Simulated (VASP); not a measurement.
# YCo₂Ge₂: density of states

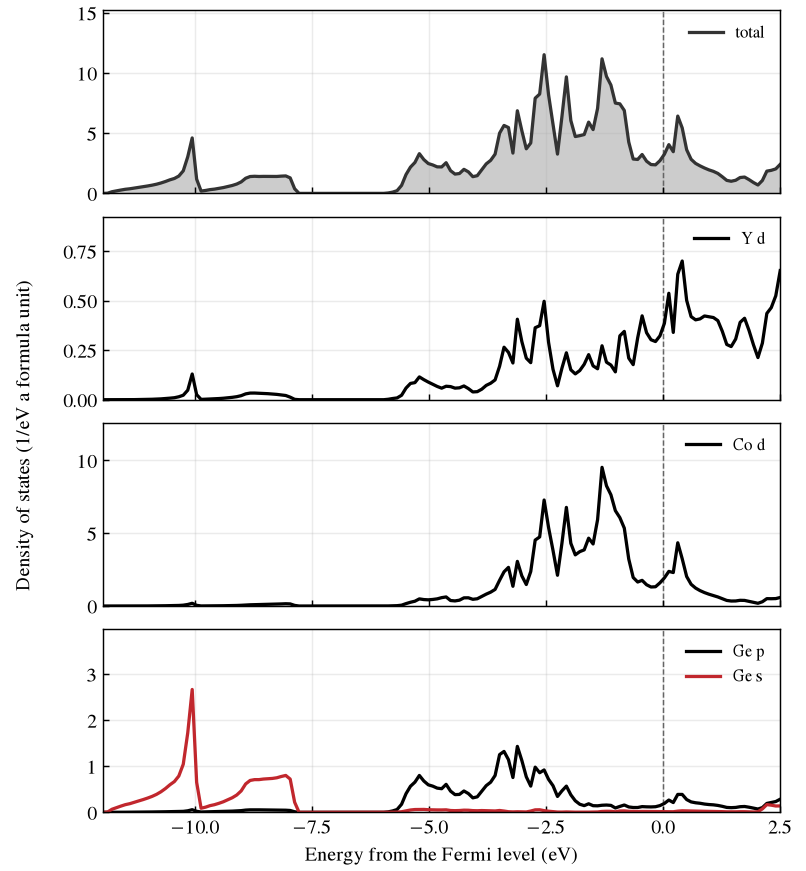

YCo₂Ge₂, tetragonal, space group I4/mmm (No. 139); a = 3.861 Å and c = 9.938 Å. Computed with LDA in VASP (11 × 11 × 11 k-points). The cell was relaxed with LDA. Zero is the Fermi level.

The density of states at the Fermi level is 3.1 per eV and formula unit; within 0.3 eV of it the states are mostly Co d (about 60 %). From about −5.8 eV up to zero the filled states follow one another without a break and hold 25 electrons a formula unit; taken together they are mostly Co d (about 60 %). The next group, from −11.8 to −7.9 eV, holds 4 electrons: mostly Ge s (about 55 %). The run's other 28 electrons a formula unit lie deeper. The run allowed for magnetic moments and ended with none. Shares are parts of the total, and like the curves by orbital they count only what lies inside spheres round the atoms. Spin–orbit coupling isn't included.

Run time: 1.7 min on 8 MPI ranks of Intel Xeon Platinum 8375C at 2.90GHz (Ice Lake), shared host (VASP, SCF and DOS, LDA, spin-polarised, YCo2Ge2, 5 atoms, k-mesh 11×11×11, cutoff 410 eV).
